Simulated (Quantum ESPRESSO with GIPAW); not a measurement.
# Reading a static ¹⁵N powder pattern: KNH₂

KNH₂ in the monoclinic space group P2₁/m. Shieldings were computed by the GIPAW method with PBEsol in Quantum ESPRESSO, after the atoms had been relaxed in the given cell. The plot shows what the N site would give in a powder that doesn't spin, from the shielding tensor alone; couplings to other nuclei are left out, and 0.39 ppm of broadening is added. No reference line is used, so all values count from the isotropic shift.

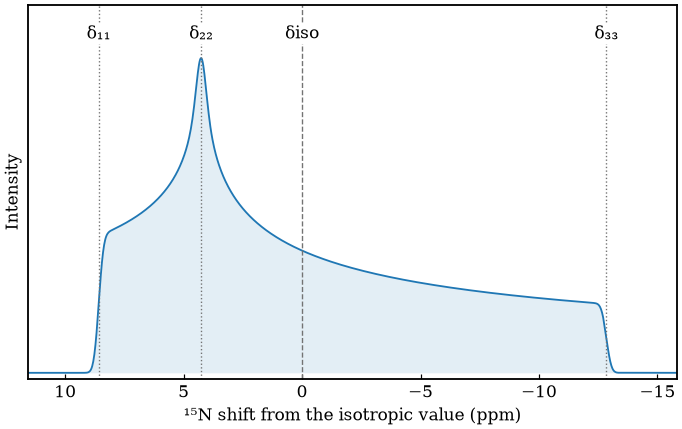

Each N atom has two H at 1.04 Å. The pattern's two ends give δ₁₁ = 8.6 ppm and δ₃₃ = −12.8 ppm, its peak δ₂₂ = 4.3 ppm. The span is 21.4 ppm. Fast spinning at the magic angle would gather all this into one line at zero, the mean of the three.

Wall times in the study that this comes from, which may hold more runs than are used here (PBEsol, KH2N, 8 atoms, k-mesh 6×7×5, cutoff 55 Ry), all on 4 MPI ranks of Arm Neoverse V2, shared host:

| program | run | wall time |
| --- | --- | --- |
| Quantum ESPRESSO's pw.x | SCF | 30 s |
| Quantum ESPRESSO's gipaw.x | NMR shieldings | 7.7 min |

Each time is that of one step. Some steps read the files of earlier runs, which need not all be listed here.

[This study's Quantum ESPRESSO runs used a patched development version (8.0dev).]
